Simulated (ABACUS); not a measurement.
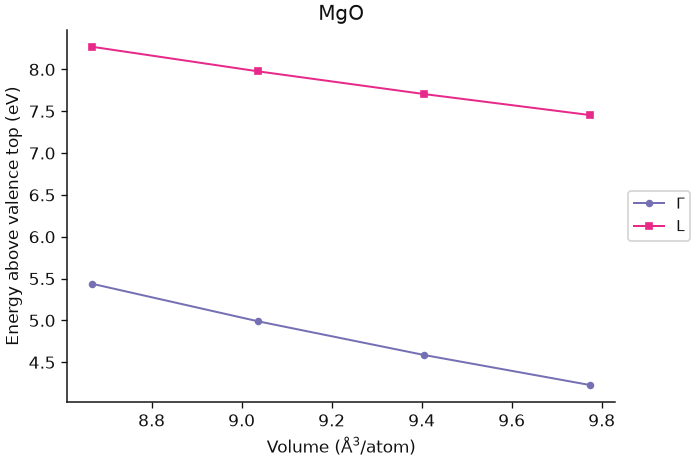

Lowest conduction level at each named k point, counted from the valence-band top at Γ.

System: rocksalt MgO, space group Fm-3m (No. 225), 2 atoms in the primitive cell. The cell is scaled uniformly. Method: LDA, PseudoDojo NC SR 0.4.1 LDA standard, DZP LCAO (the cutoffs set its grid) basis, no spin polarisation, no spin-orbit coupling, 10×10×10 k mesh, Fermi-Dirac smearing of 0.05 eV (ABACUS).

> How does each level move from 8.67 Å³/atom to 9.77 Å³/atom?

Γ falls by 1.21 eV and L falls by 0.82 eV.

> What are the deformation potentials dE/d ln V?

Straight lines against ln V have slopes of −10.1 eV at Γ and −6.8 eV at L.

> Which of these conduction levels is lowest, and does that change?

The lowest is the one at Γ, over the whole range, so among these points the gap stays direct.

The values:
| volume | Γ (eV) | L (eV) |
| --- | --- | --- |
| 8.67 Å³/atom | 5.44 | 8.27 |
| 9.04 Å³/atom | 4.99 | 7.98 |
| 9.41 Å³/atom | 4.59 | 7.71 |
| 9.77 Å³/atom | 4.23 | 7.45 |

The atomic orbitals were generated for these runs and aren't a published set. The basis of atomic orbitals isn't converged, which shifts gaps and empty levels. LDA, GGA and most meta-GGA functionals understate gaps. The cell is a database's computed one, not the measured one.

Time and hardware: 4 timed runs behind this (LDA equation of state; inputs of 2 atoms) took 6.8 to 8.5 s of wall time each, on 4 MPI ranks of Intel Xeon Platinum 8259CL (Skylake/Cascade Lake). The hosts were shared with other jobs.
